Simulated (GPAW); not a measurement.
# HfS2 (P-3m1): ε∞ against the local-field cutoff

The size of the dielectric matrix of HfS2 (P-3m1) is raised step by step, on the same bands. x, y and z are the Cartesian axes of the input cell.

The structure is trigonal, space group P-3m1 (No. 164). Conventional cell: a = 3.640 Å, b = 3.640 Å, c = 6.056 Å, α = 90.00°, β = 90.00°, γ = 120.00°. Hf on site a has 6 S at 2.54 Å as nearest neighbours. Around S on site d lie 3 Hf at 2.54 Å.

Method: GPAW 26.7.0, PBE, RPA, k-mesh 12×12×6, Lorentzian half width 0.15 eV.

Launch of the response step: `OMP_NUM_THREADS=1 python df.py`. The series took 10.0 min in all, its band step included, on 1 thread of Arm Neoverse V1, on a shared host.

| cutoff (eV) | time of the step (s) | ε∞ along x |
| --- | --- | --- |
| 10 | 29 | 9.5327 |
| 20 | 30 | 8.6767 |
| 40 | 30 | 8.6151 |
| 60 | 31 | 8.5929 |
| 100 | 38 | 8.5033 |
| 150 | 67 | ? |

The number of plane waves grows as cutoff^(3/2); a common extrapolation takes the result as linear in its inverse.

Working, on the rows shown:

| x = cutoff^(−3/2) (eV^−3/2) | y = ε∞ |
| --- | --- |
| 0.0316228 | 9.5327 |
| 0.0111803 | 8.6767 |
| 0.00395285 | 8.6151 |
| 0.00215166 | 8.5929 |
| 0.001 | 8.5033 |

Means: x̄ = 0.0099815, ȳ = 8.7841. Σ(x − x̄)(y − ȳ) = 0.02111, Σ(x − x̄)² = 0.0006481. Slope = 0.02111 / 0.0006481 = 32.57; intercept = ȳ − slope · x̄ = 8.459. The line misses the rows shown by at most 0.15.

**Question.** What does the fit predict for the withheld row, and how well does it do?

**Answer.** At x = 0.00054433 the line gives y = 8.4768. The run gave 8.4909, so the extrapolation is off by 0.014, 1.4 % of the range in the table. The law describes these rows poorly: it misses even the rows shown by over a tenth of the range.

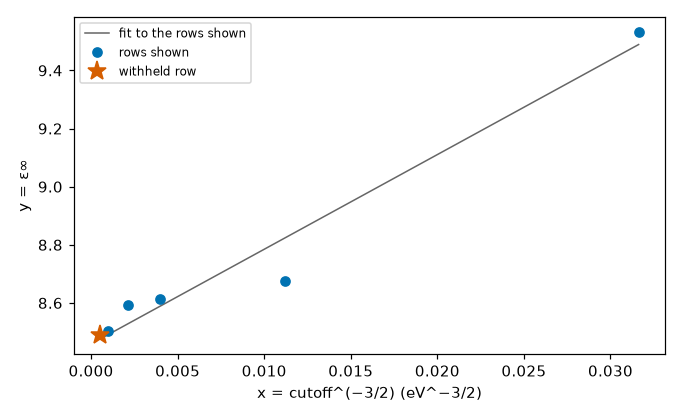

Refitted with all rows, the slope is 32.42 and the intercept 8.4627. The line reaches 8.463 at infinite cutoff, 0.3 % from the last run, while the last two runs differ by 0.15 %. ε∞ moves in steps as shells of reciprocal vectors enter, so the limit is good only to about the larger of these. Excitons are left out; PBE gaps are as a rule too small. The values come from a sum over the points of one k-mesh and carry its error, which grows as the direct gap shrinks. This version of GPAW has incomplete matrix elements in the optical limit, which can lower ε − 1 by up to a tenth where first-row anions or d states rule. Spin-orbit coupling is left out.
